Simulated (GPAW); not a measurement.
# SiO (model structure): convergence and level of theory in optics

Settings are changed, step by step, from a base run on SiO (model structure). The structure is a model built here, which may or may not match a known phase. It was built so: All S replaced by O and Sn replaced by Si in the Cmcm structure of SnS. The cell given below was relaxed beforehand with the unnamed code.

Method: DFT, PBE, plane-wave PAW (GPAW data sets), scalar-relativistic, RPA, optical limit, in GPAW 26.7.0.

## (1) Starting point

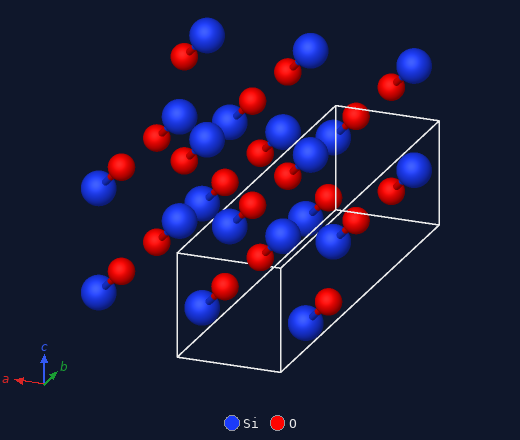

The cell as given, from a free direction (silicon blue, oxygen red). 2×1×2 cells are drawn. This picture shows the conventional cell, with its axes. Some periodic images of atoms are drawn too.

## (2) Ground state

The self-consistent density comes first; it also tells whether there is a gap, which decides the occupations and the need for a Drude term.

This step: DFT, PBE, plane-wave PAW (GPAW data sets), scalar-relativistic, ground state (GPAW 26.7.0).

gs.py

```python
from ase import Atoms
from ase.dft.bandgap import bandgap
from gpaw import GPAW, PW, FermiDirac

atoms = Atoms(['Si', 'Si', 'O', 'O'],
              cell=[[1.58357831, -6.09418287, 0.00000000],
                    [1.58357831, 6.09418287, 0.00000000],
                    [0.00000000, 0.00000000, 3.18793247]],
              scaled_positions=[[0.15808777, 0.84191223, 0.75000000],
                                [0.84191223, 0.15808777, 0.25000000],
                                [0.30199077, 0.69800923, 0.75000000],
                                [0.69800923, 0.30199077, 0.25000000]],
              pbc=[True, True, True])
atoms.calc = GPAW(mode=PW(500), xc='PBE', kpts={'size': (7, 7, 7), 'gamma': True},
                  occupations=FermiDirac(0.05), maxiter=150, txt='gs.txt')
print('energy (eV)', atoms.get_potential_energy())
print('Fermi level (eV)', atoms.calc.get_fermi_level())
print('valence electrons', atoms.calc.get_number_of_electrons())
print('gap (eV)', bandgap(atoms.calc, output=None)[0])
print('direct gap (eV)', bandgap(atoms.calc, direct=True, output=None)[0])
atoms.calc.write('gs.gpw')
```

The run is started by

```bash
$ OMP_NUM_THREADS=1 python gs.py
```

Numbers of over 12 decimals in the logs are rounded to 6 here.

The log of the run:

```text
__  _  _
 | _ |_)|_||  |
 |__||  | ||/\| - 26.7.0

Versions:
  Python: 3.12.14
  ASE:    3.29.0
  Numpy:  2.5.5
  Scipy:  1.18.1
  Libxc:  7.0.0

Input parameters:
  mode=PW(ecut=500.0),
  kpts=MonkhorstPack(size=(7, 7, 7), gamma=True),
  maxiter=150,
  occupations=Occupations(name='fermi-dirac', width=0.05, fixmagmom=False),
  xc=XC(name='PBE')

Diagonalizing LCAO Hamiltonian
Converting LCAO to pw mode

[...]
|         14 |        11.876 |     0.000 |
|         15 |        12.309 |     0.000 |

Gap: 1.795 eV
Transition (v -> c):
  (s=0, k=20, n=9, [0.14, 0.14, 0.29]) -> (s=0, k=46, n=10, [0.29, 0.14, 0.00])
Direct/indirect transitions are different
Direct gap: 2.153 eV
Transition at: (s=0, k=78, n=9, [0.43, 0.00, 0.00])

--- standard output ---
energy (eV) -23.807868
Fermi level (eV) 4.805528
valence electrons 20.0
gap (eV) 1.794646
direct gap (eV) 2.152580
[key lines of the parts left out:]
Converged in 9 steps
Free energy:     -23.807868
dipole moment: (-0.000004, 0.000000, -0.000004)  # |e|*Ang
```

Wall time 2 min (1 thread of Arm Neoverse N1, shared host); peak memory 0.22 GiB.

Numbers from this step:

```
energy                 : -23.81 eV
Fermi energy           : 4.806 eV
gap on the k-mesh      : 1.795 eV
direct gap on the mesh : 2.153 eV
electrons              : 20
```

There is a gap, 1.79 eV on this mesh (points off the mesh can give less), so no carriers' term is needed.

## (3) Bands for the response

The response needs many more empty bands than the density does.

This step: DFT, PBE, plane-wave PAW (GPAW data sets), scalar-relativistic, bands at fixed density (GPAW 26.7.0).

nscf.py

```python
from ase.dft.bandgap import bandgap
from gpaw import GPAW, FermiDirac

calc = GPAW('gs.gpw').fixed_density(kpts={'size': (8, 8, 8), 'gamma': True}, nbands=40, convergence={'bands': 34},
                                    occupations=FermiDirac(0.001), txt='nscf.txt')
print('gap (eV)', bandgap(calc, output=None)[0])
print('direct gap (eV)', bandgap(calc, direct=True, output=None)[0])
calc.write('full.gpw', mode='all')
```

The run is started by

```bash
$ OMP_NUM_THREADS=1 python nscf.py
```

The log of the run:

```text
Diagonalizing LCAO Hamiltonian
Converting LCAO to pw mode
convergence criteria:
- Maximum integral of absolute [eigenst]ate change: 4e-08 eV^2 / valence electron
maximum number of iterations: 150

SCF iterations
|iter     |      energy | eigst |  dens |
|iter:   1||             | +3.28 |       |
|iter:   2||             | +1.85 |       |
|iter:   3||             | +0.75 |       |
[...]
|iter:  12||             | -6.64 |       |
|iter:  13||             | -7.32 |       |
|iter:  14||             | -7.88c|       |
SCF steps: 14
  __  _  _
 | _ |_)|_||  |
 |__||  | ||/\| - 26.7.0

Versions:
  Python: 3.12.14
  ASE:    3.29.0
  Numpy:  2.5.5
  Scipy:  1.18.1
  Libxc:  7.0.0

Input parameters:
  mode=PW(ecut=500.0),
  convergence={'bands': 34},
  gpts=array([35, 35, 18]),
  kpts=MonkhorstPack(size=(8, 8, 8), gamma=True),
  maxiter=150,
  nbands=40,
  occupations=Occupations(name='fermi-dirac', width=0.001, fixmagmom=False),
  parallel={},
  xc=XC(name='PBE')

--- standard output ---
gap (eV) 1.839587
direct gap (eV) 2.246567
```

The job ended after 9.9 min (1 thread; peak memory 0.38 GiB).

Read-outs, printed or worked out from the files:

| Item | Value |
| --- | --- |
| gap on the k-mesh | 1.840 eV |
| direct gap on the mesh | 2.247 eV |

## (4) Dielectric function, RPA

Local fields let the induced charge screen the field inside the cell, which as a rule lowers ε, most along directions where the density is uneven.

This step: DFT, PBE, plane-wave PAW (GPAW data sets), scalar-relativistic, RPA, optical limit (GPAW 26.7.0).

df.py

```python
from gpaw.response.df import DielectricFunction

df = DielectricFunction('full.gpw', frequencies={'type': 'nonlinear', 'domega0': 0.03, 'omega2': 8},
                        ecut=80,
                        eta=0.1,
                        nbands=34,
                        txt='df.txt')
for direction in ['x', 'y', 'z']:
    df.get_dielectric_function(xc='RPA', direction=direction, filename=f'df_{direction}.csv')
```

The run is started by

```bash
$ OMP_NUM_THREADS=1 python df.py
```

The log of the run:

```text
Using integrator: PointIntegrator
NonLinearFrequencyDescriptor(from 0.000 to 47.973 eV, 460 points)
Nonperiodic BCs:  [False False False]
Using integrator: PointIntegrator
NonLinearFrequencyDescriptor(from 0.000 to 47.973 eV, 460 points)
Nonperiodic BCs:  [False False False]

Calculating chi0 body with:
    Ground state adapter containing:
    Number of spins: 1
    Number of kpoints: 512
    Number of irreducible kpoints: 150
    Number of completely occupied states: 10
    Number of partially occupied states: 10

    Linear response parametrization:
    q_c: [0.0, 0.0, 0.0]
[...]
Calculating chi0 optical extensions with:
    Ground state adapter containing:
    Number of spins: 1
    Number of kpoints: 512
    Number of irreducible kpoints: 150
    Number of completely occupied states: 10
    Number of partially occupied states: 10

    Linear response parametrization:
    Number of frequency points: 460
    Planewave cutoff: 80.0
    Number of bands: 34
    Number of planewaves: 115
    Broadening (eta): 0.1
Integrating chi0 head and wings.

Symmetries of q_c:
    Direct symmetries (Uq -> q): 4
    Indirect symmetries (TUq -> q): 0
In total 4 allowed symmetries.

150 groups of equivalent kpoints. 70.703125% reduction.

Integral kind: spectral function wings
```

Elapsed: 89 s, on 1 thread; peak memory 0.5 GiB.

Numbers from this step:

| Item | Value |
| --- | --- |
| electronic dielectric constant ε∞, mean over x, y and z (by symmetry where fewer were run) | 6.092 |
| centre of weight of the strongest loss peak in the window | 19.56 eV |

The Im ε has structure finer than the step of the table below, so its rows give means over 1 eV, whole bins alone (the curve runs from 0 to 24.0 eV). Peaks (eV: height): E ∥ x 3.1: 13.7, 6.1: 13.3, 10.9: 3.89; E ∥ y 3.1: 2.70, 4.2: 3.31, 5.7: 8.10, 6.7: 4.24, 10.0: 2.61; E ∥ z 3.2: 15.5, 5.9: 12.7, 11.0: 3.41.

Sum at mesh points, not converged in k; values under the direct gap are tails of Lorentzian lines. The Im ε by photon energy; means over each step:

```tsv
photon energy (eV)	E ∥ x	E ∥ y	E ∥ z
1	0.102	0.0232	0.107
2	1.27	0.121	1.52
3	8.65	1.40	8.75
4	5.13	2.32	5.04
5	3.23	2.43	3.56
6	10.3	4.71	10.8
7	6.04	2.79	5.74
8	1.86	1.90	1.96
9	2.38	1.90	2.30
10	2.55	2.11	2.57
11	2.78	1.45	2.57
12	1.33	1.54	1.45
13	0.967	1.68	0.948
14	1.16	1.46	1.07
15	0.795	0.875	0.721
16	0.738	0.971	0.814
17	0.723	1.09	0.727
18	0.615	1.05	0.581
19	0.514	0.775	0.498
20	0.332	0.559	0.331
21	0.260	0.501	0.291
22	0.268	0.482	0.270
23	0.273	0.574	0.278
```

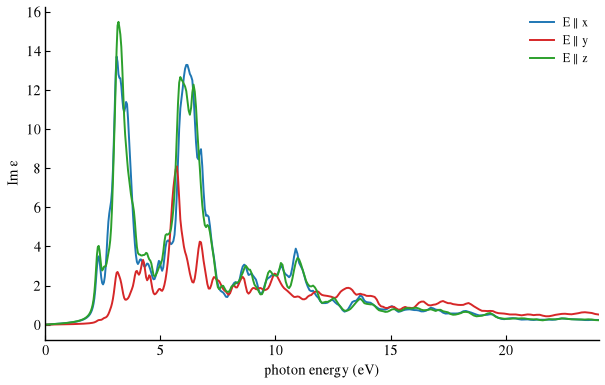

Im ε against photon energy.

## (5) Long-range kernel, α = 0.5 with scissors of 1 eV

The long-range kernel −α/q² adds an attraction of electron and hole with one typed parameter; it suits continuum excitons, not bound series.

This step: DFT, PBE, plane-wave PAW (GPAW data sets), scalar-relativistic, linear-response TDDFT with the long-range kernel, α = 0.5, optical limit (GPAW 26.7.0).

df.py

```python
from gpaw.response.df import DielectricFunction

df = DielectricFunction('full.gpw', frequencies={'type': 'nonlinear', 'domega0': 0.03, 'omega2': 8},
                        ecut=80,
                        eta=0.1,
                        nbands=34,
                        eshift=1,
                        txt='df.txt')
for direction in ['x']:
    df.get_dielectric_function(xc='LR0.5', direction=direction, filename=f'df_{direction}.csv')
```

The run is started by

```bash
$ OMP_NUM_THREADS=1 python df.py
```

The log of the run:

```text
Using integrator: PointIntegrator
NonLinearFrequencyDescriptor(from 0.000 to 47.973 eV, 460 points)
Nonperiodic BCs:  [False False False]
Using integrator: PointIntegrator
NonLinearFrequencyDescriptor(from 0.000 to 47.973 eV, 460 points)
Nonperiodic BCs:  [False False False]

Calculating chi0 body with:
    Ground state adapter containing:
    Number of spins: 1
    Number of kpoints: 512
    Number of irreducible kpoints: 150
    Number of completely occupied states: 10
    Number of partially occupied states: 10

    Linear response parametrization:
    q_c: [0.0, 0.0, 0.0]
[...]
Calculating chi0 optical extensions with:
    Ground state adapter containing:
    Number of spins: 1
    Number of kpoints: 512
    Number of irreducible kpoints: 150
    Number of completely occupied states: 10
    Number of partially occupied states: 10

    Linear response parametrization:
    Number of frequency points: 460
    Planewave cutoff: 80.0
    Number of bands: 34
    Number of planewaves: 115
    Broadening (eta): 0.1
Integrating chi0 head and wings.

Symmetries of q_c:
    Direct symmetries (Uq -> q): 4
    Indirect symmetries (TUq -> q): 0
In total 4 allowed symmetries.

150 groups of equivalent kpoints. 70.703125% reduction.

Integral kind: spectral function wings
```

The job ended after 89 s (1 thread; peak memory 0.5 GiB).

Numbers from this step:

| Item | Value |
| --- | --- |
| electronic dielectric constant ε∞ along x | 7.404 |
| centre of weight of the strongest loss peak in the window | 20.60 eV |

The Im ε has structure finer than the step of the table below, so its rows give means over 1 eV, whole bins alone (the curve runs from 0 to 24.0 eV). Peaks (eV: height): base run 3.1: 13.7, 6.1: 13.3, 10.9: 3.89; long-range kernel, α = 0.5 with scissors of 1 eV 3.3: 8.20, 4.0: 24.4, 6.8: 16.4.

The runs together. Table of Im ε by photon energy; means over each step:

```tsv
photon energy (eV)	base run	long-range kernel, α = 0.5 with scissors of 1 eV
1	0.102	0.0664
2	1.27	0.221
3	8.65	3.04
4	5.13	14.9
5	3.23	4.70
6	10.3	4.62
7	6.04	11.4
8	1.86	4.04
9	2.38	1.62
10	2.55	2.14
11	2.78	2.39
12	1.33	2.43
13	0.967	1.15
14	1.16	0.881
15	0.795	1.06
16	0.738	0.734
17	0.723	0.688
18	0.615	0.672
19	0.514	0.574
20	0.332	0.478
21	0.260	0.310
22	0.268	0.247
23	0.273	0.257
```

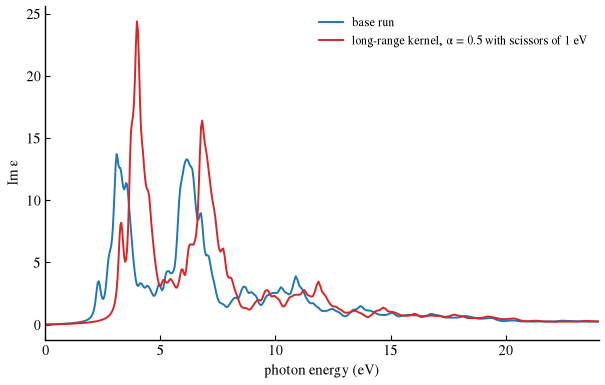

Im ε against photon energy.

ε∞ along x goes from 7.15 to 7.40 and the centre of weight of the strongest loss peak goes from 19.6 to 20.6 eV, at about the same cost with the bands' step included (this step alone took 89 s, against 89 s). Kernel and scissors change together here, so their effects are mixed. The two runs hold different numbers of directions, so their times don't compare closely.

## (6) Local-field cutoff, 130 eV

Local fields come from the short-wavelength part of the response; the cutoff sets how many plane waves describe it.

This step: DFT, PBE, plane-wave PAW (GPAW data sets), scalar-relativistic, RPA, optical limit (GPAW 26.7.0).

df.py

```python
from gpaw.response.df import DielectricFunction

df = DielectricFunction('full.gpw', frequencies={'type': 'nonlinear', 'domega0': 0.03, 'omega2': 8},
                        ecut=130,
                        eta=0.1,
                        nbands=34,
                        txt='df.txt')
for direction in ['z']:
    df.get_dielectric_function(xc='RPA', direction=direction, filename=f'df_{direction}.csv')
```

The run is started by

```bash
$ OMP_NUM_THREADS=1 python df.py
```

The log of the run:

```text
Using integrator: PointIntegrator
NonLinearFrequencyDescriptor(from 0.000 to 47.973 eV, 460 points)
Nonperiodic BCs:  [False False False]
Using integrator: PointIntegrator
NonLinearFrequencyDescriptor(from 0.000 to 47.973 eV, 460 points)
Nonperiodic BCs:  [False False False]

Calculating chi0 body with:
    Ground state adapter containing:
    Number of spins: 1
    Number of kpoints: 512
    Number of irreducible kpoints: 150
    Number of completely occupied states: 10
    Number of partially occupied states: 10

    Linear response parametrization:
    q_c: [0.0, 0.0, 0.0]
[...]
Calculating chi0 optical extensions with:
    Ground state adapter containing:
    Number of spins: 1
    Number of kpoints: 512
    Number of irreducible kpoints: 150
    Number of completely occupied states: 10
    Number of partially occupied states: 10

    Linear response parametrization:
    Number of frequency points: 460
    Planewave cutoff: 130.0
    Number of bands: 34
    Number of planewaves: 201
    Broadening (eta): 0.1
Integrating chi0 head and wings.

Symmetries of q_c:
    Direct symmetries (Uq -> q): 4
    Indirect symmetries (TUq -> q): 0
In total 4 allowed symmetries.

150 groups of equivalent kpoints. 70.703125% reduction.

Integral kind: spectral function wings
```

The job ended after 99 s (1 thread; peak memory 1.1 GiB).

Numbers from this step:

- centre of weight of the main loss peak, E along z: 19.44 eV
- electronic dielectric constant ε∞ along z: 7.163

The Im ε has structure finer than the step of the table below, so its rows give means over 1 eV, whole bins alone (the curve runs from 0 to 24.0 eV). Peaks (eV: height): base run 3.2: 15.5, 5.9: 12.7, 11.0: 3.41; local-field cutoff, 130 eV 3.2: 15.0, 6.4: 12.6, 11.0: 3.41.

The runs together. Im ε against photon energy; means over each step:

```tsv
photon energy (eV)	base run	local-field cutoff, 130 eV
1	0.107	0.104
2	1.52	1.47
3	8.75	8.45
4	5.04	4.95
5	3.56	3.41
6	10.8	10.5
7	5.74	6.02
8	1.96	2.02
9	2.30	2.33
10	2.57	2.61
11	2.57	2.58
12	1.45	1.46
13	0.948	0.946
14	1.07	1.07
15	0.721	0.718
16	0.814	0.811
17	0.727	0.728
18	0.581	0.584
19	0.498	0.500
20	0.331	0.333
21	0.291	0.294
22	0.270	0.273
23	0.278	0.280
```

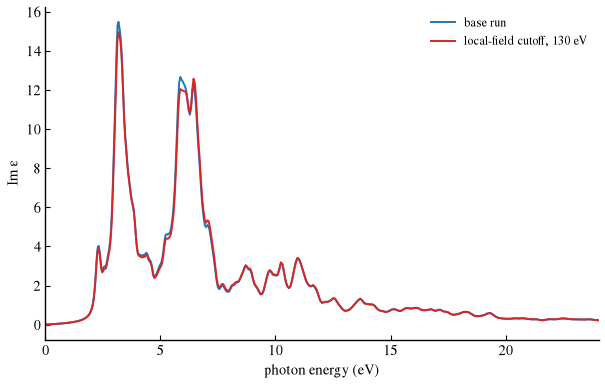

Im ε against photon energy.

ε∞ along z goes from 7.27 to 7.16, at about the same cost with the bands' step included (this step alone took 99 s, against 89 s). The two runs hold different numbers of directions, so their times don't compare closely.

## (7) Fewer bands

Against step 4, at the same geometry, the band count changes.

How many empty bands does the window need?

df.py

```python
from gpaw.response.df import DielectricFunction

df = DielectricFunction('full.gpw', frequencies={'type': 'nonlinear', 'domega0': 0.03, 'omega2': 8},
                        ecut=80,
                        eta=0.1,
                        nbands=18,
                        txt='df.txt')
for direction in ['x']:
    df.get_dielectric_function(xc='RPA', direction=direction, filename=f'df_{direction}.csv')
```

The run is started by

```bash
$ OMP_NUM_THREADS=1 python df.py
```

The log of the run:

```text
Using integrator: PointIntegrator
NonLinearFrequencyDescriptor(from 0.000 to 32.757 eV, 406 points)
Nonperiodic BCs:  [False False False]
Using integrator: PointIntegrator
NonLinearFrequencyDescriptor(from 0.000 to 32.757 eV, 406 points)
Nonperiodic BCs:  [False False False]

Calculating chi0 body with:
    Ground state adapter containing:
    Number of spins: 1
    Number of kpoints: 512
    Number of irreducible kpoints: 150
    Number of completely occupied states: 10
    Number of partially occupied states: 10

    Linear response parametrization:
    q_c: [0.0, 0.0, 0.0]
[...]
Calculating chi0 optical extensions with:
    Ground state adapter containing:
    Number of spins: 1
    Number of kpoints: 512
    Number of irreducible kpoints: 150
    Number of completely occupied states: 10
    Number of partially occupied states: 10

    Linear response parametrization:
    Number of frequency points: 406
    Planewave cutoff: 80.0
    Number of bands: 18
    Number of planewaves: 115
    Broadening (eta): 0.1
Integrating chi0 head and wings.

Symmetries of q_c:
    Direct symmetries (Uq -> q): 4
    Indirect symmetries (TUq -> q): 0
In total 4 allowed symmetries.

150 groups of equivalent kpoints. 70.703125% reduction.

Integral kind: spectral function wings
```

Elapsed: 45 s, on 1 thread; peak memory 0.48 GiB.

Numbers from this step:

```
electronic dielectric constant ε∞ along x : 6.931
```

The runs together. The Im ε by photon energy; read off at these points:

```tsv
photon energy (eV)	base run	fewer bands
0.0	0	0
1.0	0.0943	0.0915
2.0	0.672	0.648
2.3	3.44	3.32
3.0	10.4	9.93
4.0	3.16	3.15
5.0	3.10	3.05
6.0	12.4	12.4
6.1	13.2	13.2
7.0	5.57	5.97
8.0	1.62	1.71
8.6	3.01	3.10
9.0	2.55	2.62
10.0	2.55	-
11.0	3.34	-
12.0	1.13	-
13.0	0.666	-
14.0	1.14	-
15.0	0.918	-
16.0	0.752	-
17.0	0.764	-
18.0	0.597	-
19.0	0.482	-
20.0	0.293	-
21.0	0.263	-
22.0	0.250	-
23.0	0.271	-
24.0	0.240	-
```

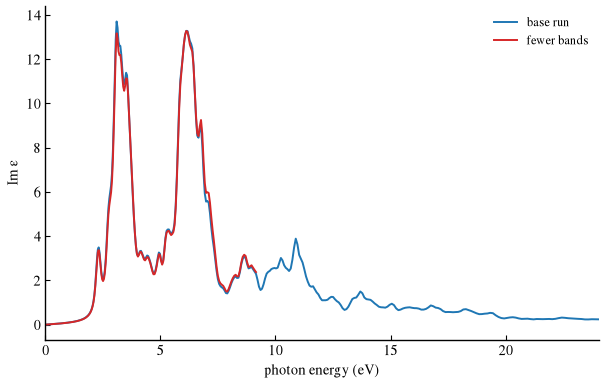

Im ε, plotted against photon energy.

ε∞ along x goes from 7.15 to 6.93, at about the same cost with the bands' step included (this step alone took 45 s, against 89 s). The two runs hold different numbers of directions, so their times don't compare closely.

## (8) Runs side by side

Missteps, static runs and runs along another axis are left out of this table.

Times include the step that made the bands; memory is that of the last step alone.

Times are for 1 thread of Arm Neoverse N1, shared host. The series side by side:

```tsv
no.	run	electronic dielectric constant ε∞ along x	time	memory (GiB)
1	dielectric function, RPA	7.147	11 min	0.5
2	long-range kernel, α = 0.5 with scissors of 1 eV	7.404	11 min	0.5
3	fewer bands	6.931	11 min	0.48
```

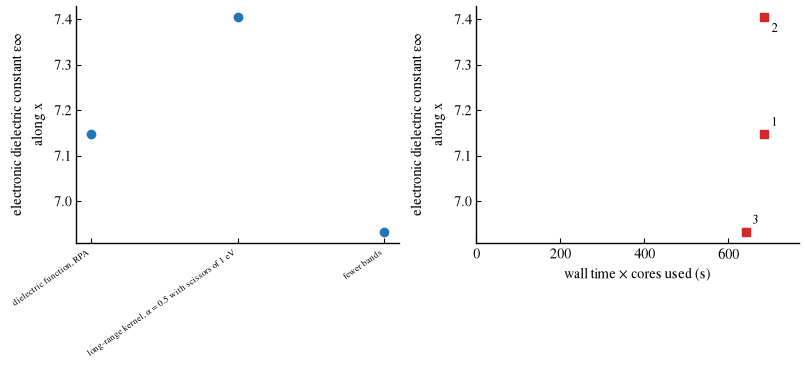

The series as plots; the last panel sets the first result against cost, with the runs numbered as in the table.

## (9) What came out

| Property | Result |
| --- | --- |
| electronic dielectric constant ε∞, mean over x, y and z (by symmetry where fewer were run) (RPA) | 6.09 |
| centre of weight of the strongest loss peak in the window, first axis | 19.6 eV |

In words: ε∞ moves most in “long-range kernel, α = 0.5 with scissors of 1 eV, E ∥ x” (+4 %), “fewer bands, E ∥ x” (-3 %) and “local-field cutoff, 130 eV, E ∥ z” (-1 %). On the mesh the gap is 1.84 eV and the least direct gap 2.25 eV, so on this mesh the band edges lie at different points. Across the runs of step 8 the electronic dielectric constant ε∞ along x runs from 6.93 (fewer bands) to 7.40 (long-range kernel, α = 0.5 with scissors of 1 eV). In the base spectrum excitons and phonon-assisted transitions are missing; PBE gaps are as a rule too small, which pulls the onset down and ε∞ up. Long-range and bootstrap kernels model the attraction of electron and hole only roughly. The curves end at 24 eV, about where the summed bands run out. In this version of GPAW the matrix elements of the optical limit are incomplete, which can lower ε − 1 by up to a tenth where first-row anions or d states rule, and shift it by more in d metals. In the base run the sum runs over mesh points 0.26 Å⁻¹ apart with no interpolation, so peaks are partly noise of the mesh and static values carry its error.

[Machine, clock and banner lines and Python warnings are left out of the logs.]

[Logs are printed without paths, hosts, clocks, repeated set-up lines and the standing remarks that a program may print on its own settings, such as how far it seeks lower states.]

[Hosts, paths, dates, database ids (printed as entryN), source tags and the programs' standing remarks are cut or masked in the printed files.]
